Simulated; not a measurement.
# Be (Im-3m, 1 atom in the cell): Grüneisen parameters

Does Be (Im-3m, 1 atom in the cell) expand much on heating, by its phonons?

Calculated with an electronic-structure code; DFT PBEsol, scalar-relativistic, plane waves, PAW.

This is not the structure that Be takes at ambient pressure and room temperature (hexagonal, No. 194); it is a model or a phase of other conditions.

## 1. Set-up

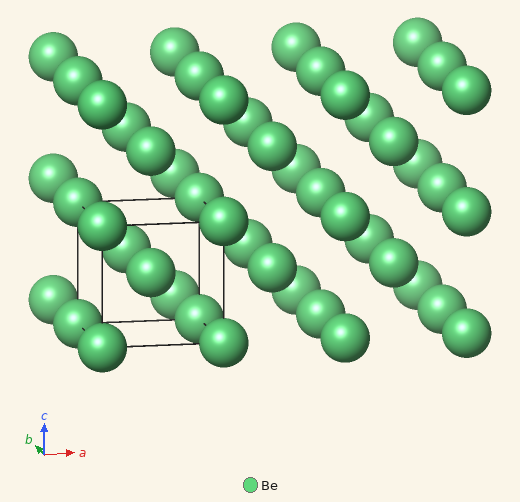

The starting structure, seen slightly off an axis (beryllium green). 3×2×2 cells are drawn. This picture shows the conventional cell, with its axes. Some periodic images of atoms are drawn too.

## 2. Phonons on a q mesh

The cell comes from relaxations at this level that are not shown. Stability and thermal properties need the whole zone. Linear response on a 6×6×6 q mesh gives force constants as far as a supercell of that size would.

The input, input.yaml:

```yaml
crystal:
  lattice:
    - [-1.2464343307, 1.2464343307, 1.2464343307]
    - [1.2464343307, -1.2464343307, 1.2464343307]
    - [1.2464343307, 1.2464343307, -1.2464343307]
  atoms:
    - { symbol: Be, position: [0.0, 0.0, 0.0] }
kpoints:
  mp_grid: { grid: [24, 24, 24] }
hamiltonian:
  xc: pbesol
scf:
  occupations: { method: methfessel_paxton, width: 0.15 }
output:
  eigenvalues: true
phonons:
  method: dfpt
  qmesh: [6, 6, 6]
  temperatures: { t_max: 1000, t_step: 50 }
  qpath:
    path:
      - [[0.0, 0.0, 0.0], [0.5, -0.5, 0.5], [0.0, 0.0, 0.5], [0.0, 0.0, 0.0], [0.25, 0.25, 0.25], [0.5, -0.5, 0.5]]
      - [[0.25, 0.25, 0.25], [0.0, 0.0, 0.5]]
    npoints: 10
```

Launch:

```
dft run input.yaml --threads 4 --pin off --max-ram 7168MiB --backend cpu --events-out ev --progress --plain --runs-dir out
```

Numbers of over 12 decimals in the logs are rounded to 6 here.

What it wrote:

```text
Engine: dft, aarch64-unknown-linux-gnu
Pseudopotentials: kind: paw
Pseudopotential: Be, paw, valence charge 2, recommended cutoff 420 eV (normal), Be.paw
Functional definition: PBEsol
  exchange = pbesol_x
  correlation = pbesol_c
Crystal: 1 atoms, lattice volume = 7.746 Å³
Basis set: ecut = 420 eV, 141 PW (Γ), exchange–correlation on 30×30×30 points (8 copies of the dense FFT grid, shifted against one another)
Bands: 5, of which v1, the nominal top of the filled ones, is band 1 counted from 1 (0 counted from 0)
Symmetry: 48 space group operations
k-points: 413 of 13824
Non-local potential: Be, projectors of the file, l = 0: 2, l = 1: 2, l = 2: 1
PAW form: soft (Blöchl's): semilocal exchange-correlation on the pseudo side does not see the compensation charge
PAW frozen core: Be, regenerated for the run's functional, and the local potential with it (the file was generated under x = pbe(κ = 0.804, μ = 0.219515), c = pbe(β = 0.066725))
PAW one-centre angular grid: Be, 110 points (default); XC on 64 Gauss nodes
Initial density: superposition of atomic densities (neutral atoms: chi_scale 0, normalization atom), corrected by the library's trained network
Initial wavefunctions: pseudopotential atomic-orbital guess
Functional: x = pbesol(κ = 0.804, μ = 0.123457), c = pbesol(β = 0.046)
SCF iter   1: F=—  HF=-90.251449 eV  |F-HF|=—  |Δ(HF+E_count)|=         —  Δρ=6.59e-4  dr2=1.81e-5  ethr=1.77e-3  ⟨swp⟩=4.5  Hψ=18911  notcnv=0
preconditioner: auto → none  [metal: Δε(μ)=0.047 eV  Ē_g=19.158 eV  σ=0.150 eV  W_gap=0.26  n_scr=0 (ndim 8)  ℏωp=18.9 eV  f_vac=0.000  D(μ)=0.20/eV (n_scr^D=0)]
SCF iter   2: F=—  HF=-90.251406 eV  |F-HF|=—  |Δ(HF+E_count)|=   4.24e-5  S|Δr|=    0.00e0  Δρ=3.05e-4  dr2=3.68e-6  ethr=9.06e-7  ⟨swp⟩=1.8  Hψ=5720  notcnv=0
SCF iter   3: F=—  HF=-90.251384 eV  |F-HF|=—  |Δ(HF+E_count)|=   2.20e-5  S|Δr|=    0.00e0  Δρ=1.59e-5  dr2=1.19e-8  ethr=1.84e-7  ⟨swp⟩=2.0  Hψ=2620  notcnv=0
SCF iter   4: F=—  HF=-90.251384 eV  |F-HF|=—  |Δ(HF+E_count)|=   9.94e-9  S|Δr|=    0.00e0  Δρ=9.55e-7  dr2=2.22e-11  ethr=5.96e-10  ⟨swp⟩=1.0  Hψ=2210  notcnv=0
SCF iter   5: F=-90.251384 eV  HF=-90.251384 eV  |F-HF|=3.98e-13  |Δ(HF+E_count)|=  8.26e-11  S|Δr|=    0.00e0  Δρ=1.79e-7  dr2=6.03e-13  ethr=1.00e-12  ⟨swp⟩=3.9  Hψ=4236  notcnv=0
SCF 1 converged in 5 iterations: F = -90.251384 eV  dr2 = 6.03e-13
  greatest PAW one-centre occupation: 0.352 electrons in one spin orbital (limit 2), on the Be atom at site 0 (counted from 0), in its partial waves of l = 0
NSCF: frozen V_eff on 413 k-points
NSCF: frozen V_eff on 1063 k-points
DFPT response loops at q = (0, 0, 0) (fractional): preconditioner auto → Kerker (q_TF=auto, 2.177 Å⁻¹) (partly filled bands, converged f_vac=0.000); β = 1.00, the filter's whole step (`scf.mixing.beta` (0.50) is not read by the response loops under this deck's `scf.mixing.preconditioner`; to damp them name `kerker` or `kerker_dos`, under which they read `scf.mixing.beta`, and type it under 1.00, their step now; both keys bind the ground state too); Broyden in place of MSR1
NSCF: frozen V_eff on 14400 k-points
DFPT response loops at q = (0, 0, 0.166667) (fractional): mixed as the last ones told, above
NSCF: frozen V_eff on 14400 k-points
DFPT response loops at q = (0, 0, 0.333333) (fractional): mixed as the last ones told, above
NSCF: frozen V_eff on 7228 k-points
DFPT response loops at q = (0, 0, -0.5) (fractional): mixed as the last ones told, above
NSCF: frozen V_eff on 27648 k-points
DFPT response loops at q = (0, 0.166667, 0.166667) (fractional): mixed as the last ones told, above
NSCF: frozen V_eff on 27648 k-points
DFPT response loops at q = (0, 0.166667, 0.333333) (fractional): mixed as the last ones told, above
NSCF: frozen V_eff on 14400 k-points
DFPT response loops at q = (0, 0.333333, 0.333333) (fractional): mixed as the last ones told, above
NSCF: frozen V_eff on 14400 k-points
DFPT response loops at q = (0.166667, 0.166667, 0.166667) (fractional): mixed as the last ones told, above
NSCF: frozen V_eff on 13872 k-points
DFPT response loops at q = (0.166667, 0.166667, 0.333333) (fractional): mixed as the last ones told, above
NSCF: frozen V_eff on 7512 k-points
DFPT response loops at q = (0.166667, 0.166667, -0.166667) (fractional): mixed as the last ones told, above
NSCF: frozen V_eff on 14400 k-points
DFPT response loops at q = (0.166667, 0.333333, -0.333333) (fractional): mixed as the last ones told, above
NSCF: frozen V_eff on 14400 k-points
DFPT response loops at q = (0.166667, -0.5, -0.5) (fractional): mixed as the last ones told, above
NSCF: frozen V_eff on 27648 k-points
DFPT response loops at q = (0.166667, -0.5, -0.333333) (fractional): mixed as the last ones told, above
NSCF: frozen V_eff on 7512 k-points
DFPT response loops at q = (0.333333, 0.333333, -0.333333) (fractional): mixed as the last ones told, above
NSCF: frozen V_eff on 14400 k-points
DFPT response loops at q = (0.333333, -0.5, -0.5) (fractional): mixed as the last ones told, above
NSCF: frozen V_eff on 2126 k-points
DFPT response loops at q = (-0.5, -0.5, -0.5) (fractional): mixed as the last ones told, above
SCF converged after 5 iterations
Stability not checked: this state was not tested for a lower state beside it, because cold or Methfessel-Paxton smearing, or corrected tetrahedra, fill the levels in a way that the test cannot read (fill_not_monotonic; see scf.lower_state_search)
Free energy (F): -90.251384 eV
Harris-Foulkes:  -90.251384 eV  (|F-HF|=3.98e-13)
Internal energy: -90.251161 eV  (E = F + TS)
E sigma→0 (E₀):  -90.251329 eV
Entropy (-TS):   -0.000223 eV (-0.223 meV/atom)
Fermi energy:    9.271385 eV
--- Per-component energies (eV) ---
  E_band       = 6.448203
  E_kinetic    = 21.441864
  E_local      = 3.038273  (includes V_loc(G=0)·N_el)
  E_nonlocal   = 4.305743
  E_hartree    = 0.021032
  E_xc         = -19.804956
  E_vxc        = -21.026770  (∫ρ·V_xc dr)
  E_paw        = -57.219783  (= ΣΔE_a)
  E_vpaw       = -1.352971  (= ΣTr[D̂ρ^β])
  E_aug_tail   = -0.000001  (compensation charges beyond the density's cutoff)
  E_ewald      = -42.042866
  E_core_change = 0.009531  (= ΣΔE_core)
  E_smearing   = -0.000223  (= −TS)
  E_closure    = 0.000000  (closes the sum)
  Σ components = -90.251384   (vs F -90.251384, Δ=0.00e0)
--- Band table (eV; the first three rows and the last of 413) ---
  k-point 0: bands = ["-3.1499", "28.7640", "28.7640", "28.7640", "40.1041"]
  k-point 1: bands = ["-3.0888", "28.4593", "28.5058", "28.6906", "39.2553"]
  k-point 2: bands = ["-2.9057", "27.5214", "27.8301", "28.4737", "37.4712"]
  k-point 412: bands = ["13.1612", "13.1612", "13.1612", "19.0405", "19.0405"]
--- Phonons (Γ-DFPT): 1 representative perturbation + reference (Σ response iterations 3) ---
  ASR residual: 1.627e-5 → 0.000e0 eV/Å²; symmetrization residual: 6.291e-16 eV/Å²
  ASR residual per site (eV/Å²): 1.63e-5
  Γ frequencies (cm⁻¹): 0.00 0.00 0.00
--- Phonons (arbitrary-q DFPT): 16 irreducible q on the 6×6×6 mesh ---
  q = [0.0000, 0.0000, 0.0000] (star 1, of the zone-centre solve; hermiticity 4.95e-12, symmetrization 3.87e-11): -0.00 -0.00 0.00
  q = [0.0000, 0.0000, 0.1667] (star 12, 2 solved perturbations in 10956 linear systems a pass and spin channel, the states on 7200 of 13824 k-point pairs; hermiticity 6.16e-16, symmetrization 1.73e-14): 80.29 317.31 362.42
  q = [0.0000, 0.0000, 0.3333] (star 12, 2 solved perturbations in 10956 linear systems a pass and spin channel, the states on 7200 of 13824 k-point pairs; hermiticity 5.78e-17, symmetrization 5.51e-15): 58.80 531.34 582.36
  q = [0.0000, 0.0000, -0.5000] (star 6, 2 solved perturbations in 5577 linear systems a pass and spin channel, the states on 3614 of 13824 k-point pairs; hermiticity 5.30e-12, symmetrization 3.08e-12): -39.98 604.92 669.75
  q = [0.0000, 0.1667, 0.1667] (star 24, 2 solved perturbations in 21024 linear systems a pass and spin channel, the states on 13824 of 13824 k-point pairs; hermiticity 2.82e-9, symmetrization 6.56e-15): 212.96 340.20 592.12
  q = [0.0000, 0.1667, 0.3333] (star 48, 3 solved perturbations on 13824 of 13824 k-point pairs: no pair is spared here; hermiticity 1.31e-9, symmetrization 4.58e-18): 268.94 535.98 657.15
  q = [0.0000, 0.3333, 0.3333] (star 8, 1 solved perturbation on 7200 of 13824 k-point pairs; hermiticity 1.79e-15, symmetrization 5.57e-15): 422.19 561.25 561.25
  q = [0.1667, 0.1667, 0.1667] (star 8, 1 solved perturbation on 7200 of 13824 k-point pairs; hermiticity 7.73e-16, symmetrization 7.47e-15): 276.70 276.70 686.11
  q = [0.1667, 0.1667, 0.3333] (star 12, 2 solved perturbations in 10692 linear systems a pass and spin channel, the states on 6936 of 13824 k-point pairs; hermiticity 1.09e-15, symmetrization 5.34e-15): 269.15 510.67 552.54
  q = [0.1667, 0.1667, -0.1667] (star 6, 2 solved perturbations in 5784 linear systems a pass and spin channel, the states on 3756 of 13824 k-point pairs; hermiticity 1.29e-15, symmetrization 6.70e-15): 358.60 379.44 379.44
  q = [0.1667, 0.3333, -0.3333] (star 24, 3 solved perturbations on 7200 of 13824 k-point pairs; hermiticity 6.65e-10, symmetrization 8.54e-16): 398.05 543.42 588.86
  q = [0.1667, -0.5000, -0.5000] (star 12, 2 solved perturbations in 10956 linear systems a pass and spin channel, the states on 7200 of 13824 k-point pairs; hermiticity 1.85e-10, symmetrization 9.11e-11): 397.33 619.14 679.63
  q = [0.1667, -0.5000, -0.3333] (star 24, 2 solved perturbations in 21024 linear systems a pass and spin channel, the states on 13824 of 13824 k-point pairs; hermiticity 1.15e-9, symmetrization 3.93e-15): 494.33 580.85 651.49
  q = [0.3333, 0.3333, -0.3333] (star 6, 2 solved perturbations in 5784 linear systems a pass and spin channel, the states on 3756 of 13824 k-point pairs; hermiticity 2.90e-16, symmetrization 2.50e-15): 594.14 594.14 603.48
  q = [0.3333, -0.5000, -0.5000] (star 12, 2 solved perturbations in 10956 linear systems a pass and spin channel, the states on 7200 of 13824 k-point pairs; hermiticity 1.26e-10, symmetrization 6.33e-11): 595.00 637.42 641.71
  q = [-0.5000, -0.5000, -0.5000] (star 1, 1 solved perturbation on 1063 of 13824 k-point pairs; hermiticity 1.19e-11, symmetrization 5.94e-12): 664.63 664.63 664.63
  sum rule: each row above includes the acoustic sum rule's correction from the zone centre's row sums; it moved no ω² by more than (0.70 cm⁻¹)²
  mesh force constants: q→R imaginary residual 0.00e0; ASR residual 1.627e-5 → 0.000e0 eV/Å²; symmetrization residual 8.882e-15 eV/Å²
  interpolated dispersion: 62 rows × 3 modes
  density of states and harmonic sums: on the 36×36×36 q-mesh, interpolated from the force constants of a 6×6×6 supercell (no non-analytic term)
  largest difference from the sums on the solved wave vectors: F 5.00e-3 eV, S 8.53e-6 and C_V 3.54e-6 eV/K
  zero-point energy: 0.088432 eV/cell   skipped modes (ω ≤ 0): 6, of them read as no rigid motion or as one in doubt: 3 (6.430e-4 modes/cell left out, lowest -39.98 cm⁻¹)   left out of the sums: 2.36e-4 of the cell's modes: C_V's classical limit lies that fraction below 3 k_B per atom; for a crystal, a wire or a layer, F and S can be off by more, and a phonons.interpolated_qmesh denser along its periods is the remedy for the sampling
```

Elapsed: 2.6 min, on 4 threads of Arm Neoverse V1, shared host; peak memory 1.5 GiB.

Reading the cycles: dr2 is the Hartree energy of the density residual (eV), the measure of convergence; HF is the Harris–Foulkes estimate of the energy, which meets the free energy F at convergence.

This step gave:

```
volume per atom                                         : 7.746 Å³
gap on the k-mesh                                       : 0 eV
sum-rule residual before enforcement                    : 1.63e-5 eV/Å²
lowest frequency on the path                            : -39.98 cm⁻¹
highest frequency on the path or at a solved wavevector : 686.1 cm⁻¹
lowest mode on the q mesh (acoustic modes at Γ apart)   : -39.98 cm⁻¹
```

Frequencies (cm⁻¹) solved at each irreducible wavevector; negative means imaginary. Frequencies by wavevector, by row:

| q in reciprocal lattice units | star | mode 1 | mode 2 | mode 3 |
| --- | --- | --- | --- | --- |
| 0 0 0 | 1 | 0 | 0 | 0 |
| 0 0 0.1667 | 12 | 80.3 | 317.3 | 362.4 |
| 0 0 0.3333 | 12 | 58.8 | 531.3 | 582.4 |
| 0 0 -0.5 | 6 | -40 | 604.9 | 669.8 |
| 0 0.1667 0.1667 | 24 | 213 | 340.2 | 592.1 |
| 0 0.1667 0.3333 | 48 | 268.9 | 536 | 657.1 |
| 0 0.3333 0.3333 | 8 | 422.2 | 561.2 | 561.2 |
| 0.1667 0.1667 0.1667 | 8 | 276.7 | 276.7 | 686.1 |
| 0.1667 0.1667 0.3333 | 12 | 269.1 | 510.7 | 552.5 |
| 0.1667 0.1667 -0.1667 | 6 | 358.6 | 379.4 | 379.4 |
| 0.1667 0.3333 -0.3333 | 24 | 398.1 | 543.4 | 588.9 |
| 0.1667 -0.5 -0.5 | 12 | 397.3 | 619.1 | 679.6 |
| 0.1667 -0.5 -0.3333 | 24 | 494.3 | 580.9 | 651.5 |
| 0.3333 0.3333 -0.3333 | 6 | 594.1 | 594.1 | 603.5 |
| 0.3333 -0.5 -0.5 | 12 | 595 | 637.4 | 641.7 |
| -0.5 -0.5 -0.5 | 1 | 664.6 | 664.6 | 664.6 |

Symmetry leaves 16 wavevectors to solve. The lowest mode among them, the acoustic zeros apart, lies at q = (0, 0, -0.5) and is imaginary, 40.0i cm⁻¹, so the energy falls along it.

## 3. Relaxing at another volume, volume ratio 0.97

The volume is scaled by 0.97 and held; symmetry leaves nothing to relax, so this is a single point. The modes can then be followed against volume.

input.yaml, the sections that differ from step 2:

```yaml
crystal:
  lattice:
    - [-1.2338432241, 1.2338432241, 1.2338432241]
    - [1.2338432241, -1.2338432241, 1.2338432241]
    - [1.2338432241, 1.2338432241, -1.2338432241]
  atoms:
    - { symbol: Be, position: [0.0, 0.0, 0.0] }
output:
  forces: true
  stress: true
  eigenvalues: true
# kpoints, hamiltonian, scf: as in step 2
# phonons: removed
```

What it wrote:

```text
[...]
Crystal: 1 atoms, lattice volume = 7.513 Å³
Basis set: ecut = 420 eV, 141 PW (Γ), exchange–correlation on 30×30×30 points (8 copies of the dense FFT grid, shifted against one another)
Bands: 5, of which v1, the nominal top of the filled ones, is band 1 counted from 1 (0 counted from 0)
Symmetry: 48 space group operations
[...]
k-points: 413 of 13824
[...]
Internal energy: -90.248277 eV  (E = F + TS)
E sigma→0 (E₀):  -90.248478 eV
Entropy (-TS):   -0.000269 eV (-0.269 meV/atom)
Fermi energy:    9.571780 eV
[...]
--- Stress (GPa, compression-positive) ---
        4.007993      -0.000000      -0.000000
        0.000000       4.007993       0.000000
        0.000000       0.000000       4.007993
  P = ⅓ Tr σ = 4.0080 GPa (40.080 kbar)
--- Band table (eV; the first three rows and the last of 413) ---
[...]
[key lines of the parts left out:]
SCF converged after 3 iterations
Free energy (F): -90.248546 eV
```

Run time: 0.55 s. Hardware: 4 threads; peak memory 0.27 GiB; 1.5 s of CPU time.

Numbers from this step:

```
pressure        : 4.008 GPa
volume per atom : 7.513 Å³
```

The run ends at a pressure of 4.01 GPa.

## 4. Phonons at the other volume, volume ratio 0.97

The phonons are repeated at this volume on the same k and q meshes.

input.yaml, the sections that differ from step 3:

```yaml
output:
  eigenvalues: true
phonons:
  method: dfpt
  qmesh: [6, 6, 6]
  temperatures: { t_max: 1000, t_step: 50 }
  qpath:
    path:
      - [[0.0, 0.0, 0.0], [0.5, -0.5, 0.5], [0.0, 0.0, 0.5], [0.0, 0.0, 0.0], [0.25, 0.25, 0.25], [0.5, -0.5, 0.5]]
      - [[0.25, 0.25, 0.25], [0.0, 0.0, 0.5]]
    npoints: 10
# crystal, kpoints, hamiltonian, scf: as in step 3
```

What it wrote:

```text
[...]
Crystal: 1 atoms, lattice volume = 7.513 Å³
Basis set: ecut = 420 eV, 141 PW (Γ), exchange–correlation on 30×30×30 points (8 copies of the dense FFT grid, shifted against one another)
Bands: 5, of which v1, the nominal top of the filled ones, is band 1 counted from 1 (0 counted from 0)
Symmetry: 48 space group operations
k-points: 413 of 13824
[...]
SCF iter   1: F=—  HF=-90.248613 eV  |F-HF|=—  |Δ(HF+E_count)|=         —  Δρ=6.41e-4  dr2=1.52e-5  ethr=1.77e-3  ⟨swp⟩=4.4  Hψ=18757  notcnv=0
[...]
SCF iter   5: F=-90.248546 eV  HF=-90.248546 eV  |F-HF|=2.13e-13  |Δ(HF+E_count)|=  7.19e-11  S|Δr|=    0.00e0  Δρ=1.70e-7  dr2=4.93e-13  ethr=1.00e-12  ⟨swp⟩=4.0  Hψ=4320  notcnv=0
SCF 1 converged in 5 iterations: F = -90.248546 eV  dr2 = 4.93e-13
[...]
NSCF: frozen V_eff on 413 k-points
WARN: eigensolver did not converge in 2 slots of this pass, the one above among them; of largest residual over every band (k=60): 1 band(s) unlocked (lowest unlocked band 4, counted from 0; max residual 2.57e-5 eV among the unlocked bands, 2.57e-5 eV over every band); of lowest unlocked band (k=1): band 4
[...]
SCF converged after 5 iterations
[...]
Free energy (F): -90.248546 eV
[...]
Internal energy: -90.248277 eV  (E = F + TS)
E sigma→0 (E₀):  -90.248478 eV
Entropy (-TS):   -0.000269 eV (-0.269 meV/atom)
Fermi energy:    9.571785 eV
[...]
--- Band table (eV; the first three rows and the last of 413) ---
[...]
ASR residual: 1.231e-5 → 0.000e0 eV/Å²; symmetrization residual: 1.151e-16 eV/Å²
  ASR residual per site (eV/Å²): 1.23e-5
  Γ frequencies (cm⁻¹): 0.00 0.00 0.00
--- Phonons (arbitrary-q DFPT): 16 irreducible q on the 6×6×6 mesh ---
[...]
interpolated dispersion: 62 rows × 3 modes
[...]
zero-point energy: 0.092201 eV/cell   skipped modes (ω ≤ 0): 3   left out of the sums: 2.14e-5 of the cell's modes: C_V's classical limit lies that fraction below 3 k_B per atom; for a crystal, a wire or a layer, F and S can be off by more, and a phonons.interpolated_qmesh denser along its periods is the remedy for the sampling
```

Wall time 2.5 min (4 threads); peak memory 1.5 GiB; 8.6 min of CPU time.

This step gave:

```yaml
sum_rule_residual_before_enforcement: 1.23e-5 eV/Å²
lowest_frequency_on_the_path: 0 cm⁻¹
highest_frequency_on_the_path_or_at_a_solved_wavevector: 712.2 cm⁻¹
mean_frequency: 495.8 cm⁻¹
debye_temperature_second_moment: 973 K
logarithmic_mean_frequency: 455.2 cm⁻¹
lowest_mode_on_the_q_mesh_acoustic_modes_at_gamma_apart: 55.78 cm⁻¹
zero_point_energy_per_atom: 92.2 meV
heat_capacity_at_300_k: 15.76 J/(mol atoms K)
vibrational_entropy_at_300_k: 10.95 J/(mol atoms K)
```

(Part 1 of 2 ends here.)

[Logs are printed without paths, hosts, clocks, repeated set-up lines and the standing remarks that a program may print on its own settings, such as how far it seeks lower states.]

[Hosts, paths, dates, database ids (printed as entryN), source tags and the programs' standing remarks are cut or masked in the printed files.]
